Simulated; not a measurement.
# BGeHO (quintet): inputs that go wrong

3 inputs are run for BGeHO (quintet) as typed; the log has to tell whether the result can be used and what must change.

Method: the settings change from run to run; program: unnamed code, Gaussian basis.

18 further runs of the same task are left out: 6 that didn't finish, 12 set aside as unsound or not needed. Runs told in other sessions of the task aren't counted.

## 1. The system

The geometry is a PBE0/def2-TZVP stationary point (not a proven minimum) of the parent state, kept for this charge and spin. No spin-orbit coupling is included. The filled d shell of Ge may be among the frozen orbitals whatever the setting's name suggests.

4 atoms, charge 0, spin multiplicity 5.

Atoms are counted from 1 here; the program's logs count them from 0.

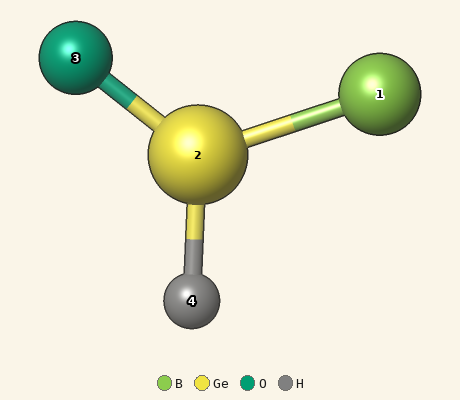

The geometry (boron green, germanium yellow, oxygen teal, hydrogen grey); atoms are numbered from 1 in the order of the file.

## 2. Try 1

in.yaml reads:

```yaml
crystal:
  periodic: [false, false, false]
  atoms:
    - {symbol: B, position_ang: [0.000000, -0.774100, 1.802429]}
    - {symbol: Ge, position_ang: [0.000000, 0.212658, 0.039677]}
    - {symbol: O, position_ang: [0.000000, -0.552059, -1.414527]}
    - {symbol: H, position_ang: [0.000000, 1.740121, 0.261323]}
basis:
  gaussian: {orbitals: cc-pVDZ}
correlation: {active_space: {window: {electrons: 6, orbitals: 6}}}
scf: {omitted_lower_state_checks: [cluster_reference]}
magnetization: {spin_polarized: true, initial_magnetization: 4}
```

Run with:

```sh
$ dft run in.yaml --threads 1 --pin off --events-out ev --progress --plain --max-ram 2393MiB
```

Standard output:

```text
Error: invalid value for `correlation.active_space`: it starts from restricted Hartree–Fock orbitals; set hamiltonian.xc: hf without magnetization.spin_polarized
```

Wall time 0.03 s (1 thread of Arm Neoverse V1, shared host).

**Diagnosis.** The run was refused. An active space is asked on unrestricted orbitals. Fix: drop spin_polarized: true.

## 3. Try 2

in.yaml reads:

```yaml
crystal:
  periodic: [false, false, false]
  atoms:
    - {symbol: B, position_ang: [0.000000, -0.774100, 1.802429]}
    - {symbol: Ge, position_ang: [0.000000, 0.212658, 0.039677]}
    - {symbol: O, position_ang: [0.000000, -0.552059, -1.414527]}
    - {symbol: H, position_ang: [0.000000, 1.740121, 0.261323]}
basis:
  gaussian: {orbitals: def2-SVP}
magnetization: {spin_polarized: false, initial_magnetization: 4}
correlation: {method: sc_nevpt2, electrons: outside_noble_gas, active_space: {window: {electrons: 6, orbitals: 6}, places: [1, 2]}}
accuracy: high
```

Launched as before.

Standard output:

```text
Error: invalid value for `correlation.active_space`: name one of window, places and ras
```

Wall time 0.03 s (1 thread of Arm Neoverse V1, shared host).

Diagnosis: The run was refused. The active space is defined twice. To mend it, keep one definition.

## 4. Try 3

in.yaml reads:

```yaml
crystal:
  periodic: [false, false, false]
  atoms:
    - {symbol: B, position_ang: [0.000000, -0.409654, 0.953845]}
    - {symbol: Ge, position_ang: [0.000000, 0.112539, 0.020997]}
    - {symbol: O, position_ang: [0.000000, -0.292150, -0.748568]}
    - {symbol: H, position_ang: [0.000000, 0.920872, 0.138292]}
basis:
  gaussian: {orbitals: cc-pVDZ}
magnetization: {spin_polarized: false, initial_magnetization: 4}
hamiltonian: {pseudopotentials: {relativity: none}}
correlation: {method: ccsd, electrons: outside_noble_gas}
scf: {lower_state_search: full}
```

Same command.

Standard output (excerpt; [...] marks lines left out):

```text
Functional definition: HF
  name "HF"
  cite "Fock, Z. Phys. 61, 126 (1930) doi:10.1007/BF01340294"
  parent pbe
[...]
638 factors; integrals over basis functions are off by at most 4.0e-4 eV
[...]
mean field -59055.81760667 eV, -2170.2612675743 hartree, gradient 2.9e-6 eV, S^2 6.000000; 13 other end points of the search recorded, 0 dependent functions left out
[...]
determinant -59055.81760667 eV, -2170.2612675743 hartree, with singles and doubles -59063.76080115 eV, -2170.5531745871 hartree
determinant -59053.99720775 eV, -2170.1943691479 hartree, with singles and doubles -59061.94838906 eV, -2170.4865696715 hartree
determinant -59053.60370143 eV, -2170.1799080572 hartree, with singles and doubles -59061.39650948 eV, -2170.4662884710 hartree
determinant -59053.13776042 eV, -2170.1627850409 hartree, with singles and doubles -59061.28861279 eV, -2170.4623233407 hartree
determinant -59052.34406615 eV, -2170.1336173144 hartree, with singles and doubles -59060.53624035 eV, -2170.4346741635 hartree
16 core orbitals not correlated: weight in the atoms' cores, before any rotation towards them, 0.929 or more for the frozen orbitals, at most 0.043 for the correlated occupied ones
reference -59055.81760667 eV, -2170.2612675743 hartree; 9, 5 occupied and 35, 39 virtual orbitals, 638 factors
second order -7.20984236 eV of doubles, -0.19085436 eV of singles
cycle   1  -7.94377160 eV  change   -5.8e-4 eV  update   2.7e-3
[...]
cycle   8  -7.94594162 eV  change    1.7e-5 eV  update   1.2e-5
Total energy: -59063.76354830 eV, -2170.5532755430 hartree
```

It took 14 s on 1 thread of Arm Neoverse V1, shared host.

**Diagnosis.** The run converged, which proves nothing about the input. The coordinates are scaled by the bohr-ångström factor. The shortest distance is 0.82 Å, against 1.54 Å in the geometry of step 1. Its energy belongs to another geometry. To mend it, restore the coordinates in ångström.

## 5. How the runs ended

| try | level | ended | cause | time |
| --- | --- | --- | --- | --- |
| 1 | CASSCF(6,6)/cc-pVDZ | refused | an active space is asked on unrestricted orbitals | 0.03 s |
| 2 | NEVPT2(6,6)/def2-SVP | refused | the active space is defined twice | 0.03 s |
| 3 | CCSD on ROHF/cc-pVDZ | converged | the coordinates are scaled by the bohr-ångström factor | 14 s |

2 refused, 1 converged. The input that converges on a wrong geometry or spin is the dangerous one: no error points at it, so geometry and ⟨S²⟩ have to be checked.
